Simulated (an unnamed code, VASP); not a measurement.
## Cross-check of BP between VASP and the unnamed code

One calculation is typed for both programs; each brings its own data sets and cutoff. How far apart do they land?

Calculated with the unnamed code; plane waves, with VASP 6.6.1 beside it; zone-centre phonons at PBEsol.

### Step 1. The starting structure

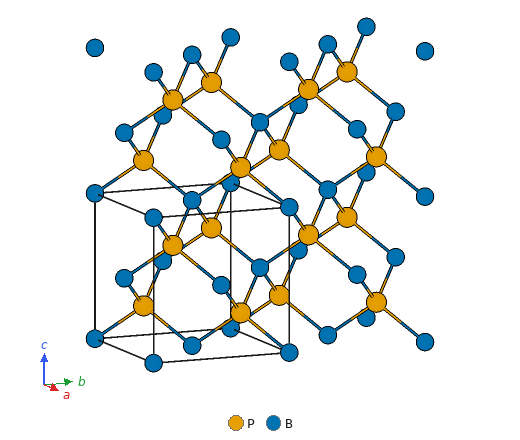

The starting structure, seen slightly off an axis (phosphorus orange, boron blue). 1×2×2 cells are drawn. This picture shows the conventional cell, with its axes. Bonds to atoms that aren't drawn are left out. Some periodic images of atoms are drawn too.

Coordinates:

```xyz
2
Lattice="0.0000 2.2608 2.2608 2.2608 0.0000 2.2608 2.2608 2.2608 0.0000" Properties=species:S:1:pos:R:3 pbc="T T T"
P     3.3911    3.3911    3.3911
B     0.0000    0.0000    0.0000
```

### Step 2. VASP: zone-centre phonons, PBEsol

Second derivatives magnify differences that forces hide, and they need a tight electronic threshold.

Lines of VASP's logs that name or quote its potential files are left out.

INCAR reads:

```
SYSTEM = BP
PREC = Accurate
ENCUT = 450
EDIFF = 1E-08
NELM = 100
ISMEAR = 0
SIGMA = 0.03
LREAL = .FALSE.
ALGO = Normal
GGA = PS
NBANDS = 10
LORBIT = 11
LWAVE = .FALSE.
LCHARG = .FALSE.
KPAR = 2
IBRION = 8
LEPSILON = .TRUE.
ISIF = 2
```

POSCAR reads:

```
BP
1.0
    0.0000000000      2.2607562932      2.2607562932
    2.2607562932      0.0000000000      2.2607562932
    2.2607562932      2.2607562932      0.0000000000
P B
1 1
Direct
    0.7500000000      0.7500000000      0.7500000000
    0.0000000000      0.0000000000      0.0000000000
```

KPOINTS reads:

```
Automatic mesh
0
Gamma
8 8 8
0 0 0
```

PAW data sets: P and B (PBE family, release 64).

The run is started by

```sh
$ mpirun -np 2 vasp_std
```

Numbers of over 12 decimals in the logs are rounded to 6 here.

Output:

```text
[banner, memory and clock lines left out]
running    2 mpi-ranks, on    1 nodes
 distrk:  each k-point on    1 cores,    2 groups
 distr:  one band on    1 cores,    1 groups

 POSCAR found type information on POSCAR P B
 POSCAR found :  2 types and       2 ions
|                                                                             |
|               ----> ADVICE to this user running VASP <----                  |
|                                                                             |
|     You enforced a specific xc type in the INCAR file but a different       |
|     [... a line on the potential file left out ...]
|     I HOPE YOU KNOW WHAT YOU ARE DOING!                                     |
|                                                                             |

 LDA part: xc-table for (Slater+PW92), standard interpolation
 POSCAR, INCAR and KPOINTS ok, starting setup
 FFT: planning ... GRIDC
 FFT: planning ... GRID_SOFT
 FFT: planning ... GRID
 WAVECAR not read
 entering main loop
       N       E                     dE             d eps       ncg     rms          rms(c)
DAV:   1     0.656511983867E+01    0.65651E+01   -0.38736E+03   588   0.652E+02
DAV:   2    -0.138930309627E+02   -0.20458E+02   -0.19622E+02   826   0.105E+02
DAV:   3    -0.144012673439E+02   -0.50824E+00   -0.50697E+00   714   0.150E+01
DAV:   4    -0.144033537401E+02   -0.20864E-02   -0.20862E-02   716   0.106E+00
DAV:   5    -0.144033630122E+02   -0.92722E-05   -0.92721E-05   702   0.666E-02    0.713E+00
DAV:   6    -0.137828195880E+02    0.62054E+00   -0.13754E+00   628   0.539E+00    0.383E+00
DAV:   7    -0.136803915712E+02    0.10243E+00   -0.25578E-01   734   0.266E+00    0.122E+00
DAV:   8    -0.136708177194E+02    0.95739E-02   -0.27658E-02   684   0.964E-01    0.182E-01
DAV:   9    -0.136709449942E+02   -0.12727E-03   -0.67144E-04   654   0.190E-01    0.102E-01
DAV:  10    -0.136710059922E+02   -0.60998E-04   -0.12377E-04   688   0.702E-02    0.225E-02
DAV:  11    -0.136710096366E+02   -0.36444E-05   -0.44011E-06   734   0.140E-02    0.248E-02
DAV:  12    -0.136710099995E+02   -0.36295E-06   -0.17953E-06   688   0.658E-03    0.670E-03
DAV:  13    -0.136710099909E+02    0.86512E-08   -0.45167E-08   720   0.155E-03
   1 F= -.13671010E+02 E0= -.13671010E+02  d E =-.954535E-17
 Linear response reoptimize wavefunctions to high precision
DAV:   1    -0.136710100049E+02   -0.13994E-07   -0.15171E-08   662   0.603E-04
DAV:   2    -0.136710100049E+02   -0.31378E-10   -0.34197E-10   352   0.154E-04
 Linear response G [H, r] |phi>, progress :
  Direction:   1
       N       E                     dE             d eps       ncg     rms
RMM:   1    -0.456560996345E+02   -0.45656E+02   -0.97619E+01  1445   0.445E+01
RMM:   2    -0.337168323194E+02    0.11939E+02   -0.36579E+00   939   0.112E+01
RMM:   3    -0.336165536631E+02    0.10028E+00   -0.40155E-02   984   0.116E+00
RMM:   4    -0.336177003971E+02   -0.11467E-02   -0.18918E-02  1017   0.142E-01
RMM:   5    -0.336159396268E+02    0.17608E-02   -0.93459E-04  1020   0.184E-02
RMM:   6    -0.336158710392E+02    0.68588E-04   -0.23868E-04  1046   0.291E-03
RMM:   7    -0.336158456917E+02    0.25347E-04    0.15979E-05  1000   0.702E-04
RMM:   8    -0.336158435231E+02    0.21686E-05   -0.10266E-05   866   0.377E-04
RMM:   9    -0.336158391383E+02    0.43848E-05   -0.81560E-05   750   0.340E-04
RMM:  10    -0.336158381397E+02    0.99866E-06   -0.64796E-05   703   0.340E-04
RMM:  11    -0.336158388121E+02   -0.67245E-06   -0.44987E-05   622   0.340E-04
RMM:  12    -0.336158384620E+02    0.35018E-06   -0.22808E-05   531   0.337E-04
 Linear response G [H, r] |phi>, progress :
  Direction:   2
       N       E                     dE             d eps       ncg     rms
RMM:   1    -0.419707809981E+02   -0.41971E+02   -0.94534E+01  1442   0.424E+01
RMM:   2    -0.343226019104E+02    0.76482E+01   -0.25700E+00   935   0.957E+00
RMM:   3    -0.342513849095E+02    0.71217E-01   -0.23484E-02   981   0.962E-01
RMM:   4    -0.342530697791E+02   -0.16849E-02   -0.19110E-02  1009   0.121E-01
RMM:   5    -0.342512830649E+02    0.17867E-02   -0.97214E-04  1022   0.155E-02
RMM:   6    -0.342512115637E+02    0.71501E-04   -0.25025E-04  1036   0.245E-03
RMM:   7    -0.342511873203E+02    0.24243E-04   -0.92074E-06   996   0.557E-04
RMM:   8    -0.342511835498E+02    0.37705E-05   -0.36300E-05   856   0.288E-04
RMM:   9    -0.342511876433E+02   -0.40935E-05   -0.18489E-04   760   0.258E-04
RMM:  10    -0.342511901076E+02   -0.24643E-05   -0.17497E-04   723   0.256E-04
RMM:  11    -0.342511883661E+02    0.17415E-05   -0.85213E-05   636   0.256E-04
RMM:  12    -0.342511885132E+02   -0.14705E-06   -0.69641E-05   528   0.256E-04
 Linear response G [H, r] |phi>, progress :
  Direction:   3
       N       E                     dE             d eps       ncg     rms
RMM:   1    -0.253376184237E+02   -0.25338E+02    0.63911E+01  1383   0.412E+01
RMM:   2    -0.202671929197E+02    0.50704E+01   -0.23913E+00   930   0.986E+00
RMM:   3    -0.202373193252E+02    0.29874E-01   -0.42479E-02   983   0.108E+00
RMM:   4    -0.202365337029E+02    0.78562E-03   -0.40525E-04  1009   0.135E-01
RMM:   5    -0.202365323018E+02    0.14011E-05   -0.10936E-05  1014   0.185E-02
RMM:   6    -0.202365322986E+02    0.32165E-08   -0.19120E-07  1027   0.297E-03
[...]
Linear response to external field (no local field effect), progress :
  Direction:   3
       N       E                     dE             d eps       ncg     rms          rms(c)
RMM:   1    -0.278083577205E+00   -0.27808E+00   -0.12115E+00  1285   0.229E+00
RMM:   2    -0.288044425254E+00   -0.99608E-02   -0.28067E-03   944   0.340E-01
RMM:   3    -0.288073536973E+00   -0.29112E-04   -0.24092E-05   966   0.297E-02
RMM:   4    -0.288073802624E+00   -0.26565E-06   -0.30109E-07   978   0.333E-03
RMM:   5    -0.288073808812E+00   -0.61888E-08   -0.19719E-09   961   0.382E-04
 change of polarisation eV/A/(eV/A) component  3 :     0.158    -0.180     0.576
 dielectric tensor                  component  3 :     1.240    -1.409     5.511
 Linear response to external field, progress :
  Direction:   1
       N       E                     dE             d eps       ncg     rms          rms(c)
RMM:   1    -0.559322357225E+00   -0.55932E+00   -0.25619E+00  4268   0.296E+00
RMM:   2    -0.580731319291E+00   -0.21409E-01   -0.54339E-03  3075   0.435E-01    0.123E+00
RMM:   3    -0.564739999438E+00    0.15991E-01   -0.68910E-03  3148   0.482E-01    0.686E-01
RMM:   4    -0.578631674646E+00   -0.13892E-01   -0.65946E-03  3128   0.488E-01    0.114E-01
RMM:   5    -0.583366264373E+00   -0.47346E-02   -0.16252E-04  3146   0.869E-02    0.193E-02
RMM:   6    -0.583455244014E+00   -0.88980E-04   -0.45781E-07  3298   0.111E-02    0.944E-03
RMM:   7    -0.583590779215E+00   -0.13554E-03   -0.34021E-07  3214   0.537E-03    0.421E-04
RMM:   8    -0.583595948045E+00   -0.51688E-05    0.80833E-09  3433   0.464E-04    0.189E-04
RMM:   9    -0.583597464311E+00   -0.15163E-05    0.18421E-08  3316   0.282E-04    0.579E-05
RMM:  10    -0.583597531670E+00   -0.67359E-07   -0.13670E-08  2271   0.476E-05    0.181E-05
RMM:  11    -0.583597562469E+00   -0.30799E-07   -0.39921E-08  1860   0.556E-05    0.176E-06
 change of polarisation eV/A/(eV/A) component  1 :     1.104     0.337     0.199
 dielectric tensor                  component  1 :     9.645     2.642     1.562
 Linear response to external field, progress :
  Direction:   2
       N       E                     dE             d eps       ncg     rms          rms(c)
RMM:   1    -0.559307670139E+00   -0.55931E+00   -0.25617E+00  4267   0.296E+00
RMM:   2    -0.580724560492E+00   -0.21417E-01   -0.55855E-03  3078   0.435E-01    0.123E+00
RMM:   3    -0.564738331766E+00    0.15986E-01   -0.69227E-03  3145   0.482E-01    0.686E-01
RMM:   4    -0.578629388436E+00   -0.13891E-01   -0.66100E-03  3126   0.489E-01    0.114E-01
RMM:   5    -0.583365468452E+00   -0.47361E-02   -0.16273E-04  3144   0.869E-02    0.192E-02
RMM:   6    -0.583456007777E+00   -0.90539E-04   -0.46916E-07  3298   0.111E-02    0.941E-03
RMM:   7    -0.583590988313E+00   -0.13498E-03   -0.33598E-07  3208   0.535E-03    0.421E-04
RMM:   8    -0.583596200546E+00   -0.52122E-05    0.16567E-08  3434   0.464E-04    0.189E-04
RMM:   9    -0.583597698153E+00   -0.14976E-05    0.25266E-08  3303   0.280E-04    0.577E-05
RMM:  10    -0.583597769166E+00   -0.71013E-07   -0.16079E-08  2290   0.474E-05    0.179E-05
RMM:  11    -0.583597795336E+00   -0.26170E-07   -0.37463E-08  1875   0.553E-05    0.178E-06
 change of polarisation eV/A/(eV/A) component  2 :     0.325     1.104     0.175
 dielectric tensor                  component  2 :     2.547     9.645     1.374
 Linear response to external field, progress :
  Direction:   3
       N       E                     dE             d eps       ncg     rms          rms(c)
RMM:   1    -0.559281274955E+00   -0.55928E+00   -0.25615E+00  4268   0.296E+00
RMM:   2    -0.580727258718E+00   -0.21446E-01   -0.55292E-03  3075   0.435E-01    0.123E+00
RMM:   3    -0.564738601793E+00    0.15989E-01   -0.69093E-03  3145   0.482E-01    0.686E-01
RMM:   4    -0.578629836856E+00   -0.13891E-01   -0.66003E-03  3126   0.489E-01    0.114E-01
RMM:   5    -0.583365961144E+00   -0.47361E-02   -0.16258E-04  3145   0.869E-02    0.193E-02
RMM:   6    -0.583455719464E+00   -0.89758E-04   -0.45305E-07  3297   0.111E-02    0.942E-03
RMM:   7    -0.583590969487E+00   -0.13525E-03   -0.33091E-07  3201   0.536E-03    0.421E-04
RMM:   8    -0.583596170327E+00   -0.52008E-05    0.16805E-08  3435   0.465E-04    0.189E-04
RMM:   9    -0.583597673052E+00   -0.15027E-05    0.24588E-08  3306   0.281E-04    0.577E-05
RMM:  10    -0.583597742904E+00   -0.69852E-07   -0.68797E-09  2280   0.487E-05    0.180E-05
RMM:  11    -0.583597770961E+00   -0.28058E-07   -0.66625E-09  1894   0.566E-05    0.177E-06
 change of polarisation eV/A/(eV/A) component  3 :     0.253     0.284     1.104
 dielectric tensor                  component  3 :     1.983     2.222     9.645
 Linear response DOF=           2
 Linear response progress:
  Degree of freedom:   1/  2
       N       E                     dE             d eps       ncg     rms          rms(c)
RMM:   1    -0.434071006317E-01   -0.43407E-01    0.15484E-03  4416   0.141E+00
RMM:   2    -0.408198276114E-01    0.25873E-02   -0.39170E-03  2955   0.215E-01    0.145E-01
RMM:   3    -0.405357233750E-01    0.28410E-03   -0.34431E-04  3129   0.356E-02    0.822E-02
RMM:   4    -0.407460985560E-01   -0.21038E-03   -0.20991E-04  3085   0.349E-02    0.746E-03
RMM:   5    -0.406992560439E-01    0.46843E-04   -0.38450E-05  3232   0.564E-03    0.362E-03
RMM:   6    -0.406901654285E-01    0.90906E-05   -0.43219E-06  3222   0.783E-04    0.217E-03
RMM:   7    -0.406890221217E-01    0.11433E-05   -0.79590E-07  3257   0.500E-04    0.586E-05
RMM:   8    -0.406886176791E-01    0.40444E-06   -0.81266E-07  3322   0.765E-05    0.214E-05
RMM:   9    -0.406885475239E-01    0.70155E-07   -0.87240E-07  3382   0.355E-05    0.649E-06
RMM:  10    -0.406885779231E-01   -0.30399E-07   -0.10794E-06  3486   0.181E-05    0.623E-06
RMM:  11    -0.406885671817E-01    0.10741E-07   -0.96651E-07  3075   0.148E-05    0.428E-07
RMM:  12    -0.406885803820E-01   -0.13200E-07   -0.12003E-06  1901   0.134E-05    0.796E-08
 first order change of Fermi-energy   0.20186E-03
 force on displaced ion       1 direction 1 : -19.400  -0.000  -0.000
 Born effective charge ion    1 direction 1 :   0.499   0.000   0.000
 Linear response progress:
  Degree of freedom:   2/  2
       N       E                     dE             d eps       ncg     rms          rms(c)
RMM:   1    -0.456451254258E-01   -0.45645E-01   -0.87458E-03  4598   0.113E+00
RMM:   2    -0.416789394219E-01    0.39662E-02    0.26842E-04  3001   0.235E-01    0.142E-01
[... the rest is left out ...]
```

From OUTCAR (step 2):

```text
ion  position               nearest neighbor table
   1  0.750  0.750  0.750-   2 1.96   2 1.96   2 1.96   2 1.96
   2  0.000  0.000  0.000-   1 1.96   1 1.96   1 1.96   1 1.96

  LATTYP: Found a face centered cubic cell.
 ALAT       =     4.5215125864

 Subroutine GETGRP returns: Found 24 space group operations
 (whereof 24 operations were pure point group operations)

The static configuration has the point symmetry T_d .

 Found     29 irreducible k-points:

   k-points           NKPTS =     29   k-points in BZ     NKDIM =     29   number of bands    NBANDS=     10

   dimension x,y,z NGX =    24 NGY =   24 NGZ =   24
   dimension x,y,z NGXF=    48 NGYF=   48 NGZF=   48

   ENCUT  =  450.0 eV  33.07 Ry    5.75 a.u.   5.53  5.53  5.53*2*pi/ulx,y,z

   NELECT =       8.0000    total number of electrons

 k-points in reciprocal lattice and weights: Automatic mesh
   0.00000000  0.00000000  0.00000000       0.002
   0.12500000  0.00000000  0.00000000       0.016
   0.25000000  0.00000000  0.00000000       0.016
   0.37500000  0.00000000  0.00000000       0.016
   0.50000000  0.00000000  0.00000000       0.008
   0.12500000  0.12500000  0.00000000       0.012
   0.25000000  0.12500000  0.00000000       0.047
   0.37500000  0.12500000  0.00000000       0.047
   0.50000000  0.12500000  0.00000000       0.047
[...]
-0.37500000  0.50000000  0.12500000       0.023
  -0.25000000  0.50000000  0.25000000       0.012

 average (electrostatic) potential at core
       1 -81.0458       2 -24.7197

  Total        0.0005513      0.0005513      0.0005513     -0.0000000      0.0000000      0.0000000
  in kB        0.0382247      0.0382247      0.0382247     -0.0000000      0.0000000      0.0000000
  external PRESSURE =       0.0382247 kB  Pullay stress =       0.0000000 kB

  energy-cutoff  :      450.00
  volume of cell :       23.11
      direct lattice vectors                 reciprocal lattice vectors
     0.000000000  2.260756293  2.260756293    -0.221164927  0.221164927  0.221164927
     2.260756293  0.000000000  2.260756293     0.221164927 -0.221164927  0.221164927
     2.260756293  2.260756293  0.000000000     0.221164927  0.221164927 -0.221164927

 POSITION                                       TOTAL-FORCE (eV/Angst)
 -----------------------------------------------------------------------------------
      3.39113      3.39113      3.39113        -0.000000     -0.000000     -0.000000
      0.00000      0.00000      0.00000         0.000000      0.000000      0.000000
 -----------------------------------------------------------------------------------
    total drift:                               -0.000000     -0.000000     -0.000000

 MACROSCOPIC STATIC DIELECTRIC TENSOR (including local field effects in DFT)
 ------------------------------------------------------
           9.644627     0.000000    -0.000000
          -0.000000     9.644627     0.000000
          -0.000000     0.000000     9.644627
 ------------------------------------------------------

 PIEZOELECTRIC TENSOR (including local field effects)  for field in x, y, z        (C/m^2)
          XX          YY          ZZ          XY          YZ          ZX
  --------------------------------------------------------------------------------
  x    -0.00000     0.00000    -0.00000     0.00000    -0.13271     0.00000
  y     0.00000    -0.00000    -0.00000     0.00000     0.00000    -0.13271
  z     0.00000     0.00000    -0.00000    -0.13271     0.00000     0.00000

 BORN EFFECTIVE CHARGES (including local field effects) (in |e|, cummulative output)
 ---------------------------------------------------------------------------------
 ion    1
    1     0.53948     0.00000     0.00000
    2    -0.00000     0.53948     0.00000
    3     0.00000    -0.00000     0.53948
 ion    2
    1    -0.53948    -0.00000    -0.00000
    2     0.00000    -0.53948    -0.00000
    3    -0.00000     0.00000    -0.53948

 Eigenvectors and eigenvalues of the dynamical matrix
 ----------------------------------------------------

   1 f  =   24.325384 THz   152.840897 2PiTHz  811.407482 cm-1   100.601661 meV
             X         Y         Z           dx          dy          dz
      3.391134  3.391134  3.391134    -0.508621    0.000000    0.000000
      0.000000  0.000000  0.000000     0.860990    0.000000    0.000000

   2 f  =   24.325384 THz   152.840897 2PiTHz  811.407482 cm-1   100.601661 meV
             X         Y         Z           dx          dy          dz
      3.391134  3.391134  3.391134     0.000000   -0.508621    0.000000
      0.000000  0.000000  0.000000     0.000000    0.860990    0.000000

   3 f  =   24.325384 THz   152.840897 2PiTHz  811.407482 cm-1   100.601661 meV
             X         Y         Z           dx          dy          dz
      3.391134  3.391134  3.391134     0.000000    0.000000   -0.508621
      0.000000  0.000000  0.000000     0.000000    0.000000    0.860990

   4 f/i=    0.000939 THz     0.005898 2PiTHz    0.031313 cm-1     0.003882 meV
             X         Y         Z           dx          dy          dz
      3.391134  3.391134  3.391134    -0.860990    0.000000    0.000000
      0.000000  0.000000  0.000000    -0.508621    0.000000    0.000000

   5 f/i=    0.000939 THz     0.005898 2PiTHz    0.031313 cm-1     0.003882 meV
             X         Y         Z           dx          dy          dz
      3.391134  3.391134  3.391134     0.000000    0.860990    0.000000
      0.000000  0.000000  0.000000     0.000000    0.508621    0.000000

   6 f/i=    0.000939 THz     0.005898 2PiTHz    0.031313 cm-1     0.003882 meV
             X         Y         Z           dx          dy          dz
      3.391134  3.391134  3.391134     0.000000    0.000000    0.860990
      0.000000  0.000000  0.000000     0.000000    0.000000    0.508621

 MACROSCOPIC STATIC DIELECTRIC TENSOR IONIC CONTRIBUTION
 ------------------------------------------------------
           0.117459    -0.000000     0.000000
          -0.000000     0.117459     0.000000
           0.000000     0.000000     0.117459
 ------------------------------------------------------

 ELASTIC MODULI CONTR FROM IONIC RELAXATION (kBar)
 Direction    XX          YY          ZZ          XY          YZ          ZX
 --------------------------------------------------------------------------------
 XX          -0.0000      0.0000      0.0000      0.0000      0.0000      0.0000
 YY           0.0000     -0.0000      0.0000      0.0000      0.0000     -0.0000
 ZZ           0.0000      0.0000     -0.0000      0.0000      0.0000      0.0000
 XY           0.0000      0.0000      0.0000   -211.4999      0.0000      0.0000
 YZ           0.0000      0.0000      0.0000      0.0000   -211.4999      0.0000
 ZX           0.0000     -0.0000      0.0000      0.0000      0.0000   -211.4999
 --------------------------------------------------------------------------------

 PIEZOELECTRIC TENSOR IONIC CONTR  for field in x, y, z        (C/m^2)
          XX          YY          ZZ          XY          YZ          ZX
  --------------------------------------------------------------------------------
  x    -0.00000     0.00000    -0.00000     0.00000     0.14831     0.00000
  y     0.00000     0.00000    -0.00000     0.00000    -0.00000     0.14831
  z    -0.00000    -0.00000    -0.00000     0.14831     0.00000    -0.00000
```

[end of part 1 of 2]

[Lines on the potential files, build, host, timing and source positions are cut from VASP's logs without a mark.]

[Logs are printed without paths, hosts, clocks, repeated set-up lines and the standing remarks that a program may print on its own settings, such as how far it seeks lower states.]

[Hosts, paths, dates, database ids (printed as entryN), source tags and the programs' standing remarks are cut or masked in the printed files.]
